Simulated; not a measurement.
# BAs (F-43m): refractive index against wavelength

The refractive index of BAs (F-43m) below the direct gap (3.28 eV on the mesh) is read from one computed spectrum, n = √(Re ε).

It takes space group F-43m (No. 216, cubic). The conventional cell has a = 4.777 Å, b = 4.777 Å, c = 4.777 Å, α = 90.00°, β = 90.00°, γ = 90.00°. As on site c has 4 B at 2.07 Å as nearest neighbours. Around B on site a lie 4 As at 2.07 Å.

Method: PBE, independent particles, k-mesh 8×8×8 with interpolation inside its cells, Gaussian parameter 0.1 eV.

Launch of the response step: `dft run input.yaml --threads 4 --pin off --max-ram 8192MiB --backend cpu --events-out ev --progress --plain --runs-dir out`. The run took 2 s, on 4 threads of Intel(R) Xeon(R) Platinum 8488C (Sapphire Rapids), on a shared host.

```
wavelength (nm)  photon energy E (eV)       n
           1550                 0.800  3.2098
           1310                 0.946  3.2230
           1064                 1.165  3.2474
            850                 1.459  3.2901
            700                 1.771  3.3501
            633                 1.959  3.3951
            532                 2.331       ?
```

In the single-oscillator model n² − 1 = E₀E_d/(E₀² − E²), so 1/(n² − 1) = E₀/E_d − E²/(E₀E_d) is linear in E².

Working, on the rows shown:

| x = E² (eV²) | y = 1/(n² − 1) |
| --- | --- |
| 0.639837 | 0.107494 |
| 0.895757 | 0.106522 |
| 1.35784 | 0.10476 |
| 2.12762 | 0.101784 |
| 3.13716 | 0.097817 |
| 3.83641 | 0.0949965 |

Means: x̄ = 1.9991, ȳ = 0.10223. Σ(x − x̄)(y − ȳ) = -0.03188, Σ(x − x̄)² = 8.164. Slope = -0.03188 / 8.164 = -0.003906; intercept = ȳ − slope · x̄ = 0.11004. Turned back into n, the line misses the rows shown by at most 0.00093.

Task: What does the fit predict for the withheld row, and how well does it do?

Result: At x = 5.4314 the line gives y = 0.088824, that is 3.5012. The run gave 3.5103, so the extrapolation is off by 0.0091, 3 % of the range in the table.

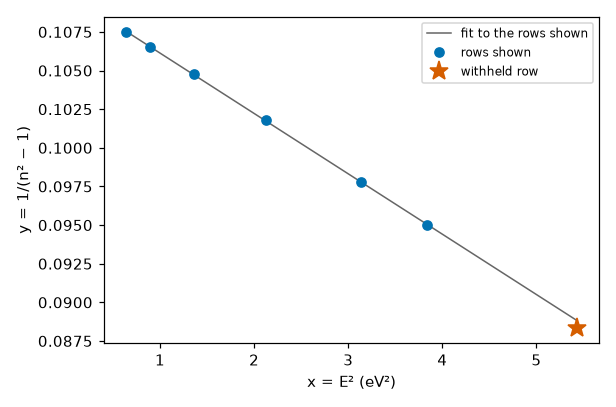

Refitted with all rows, the slope is -0.003986 and the intercept 0.11017. These give E₀ = √(intercept/−slope) = 5.26 eV and E_d = E₀/intercept = 47.7 eV; E₀ is 1.6 times the direct gap. The electronic limit at long wavelengths, without lattice vibrations, is n = √(1 + 1/intercept) = 3.174. Excitons are left out and so are local fields; PBE gaps are as a rule too small. Spin-orbit coupling is left out.

[Logs are printed without paths, hosts, clocks, repeated set-up lines and the standing remarks that a program may print on its own settings, such as how far it seeks lower states.]
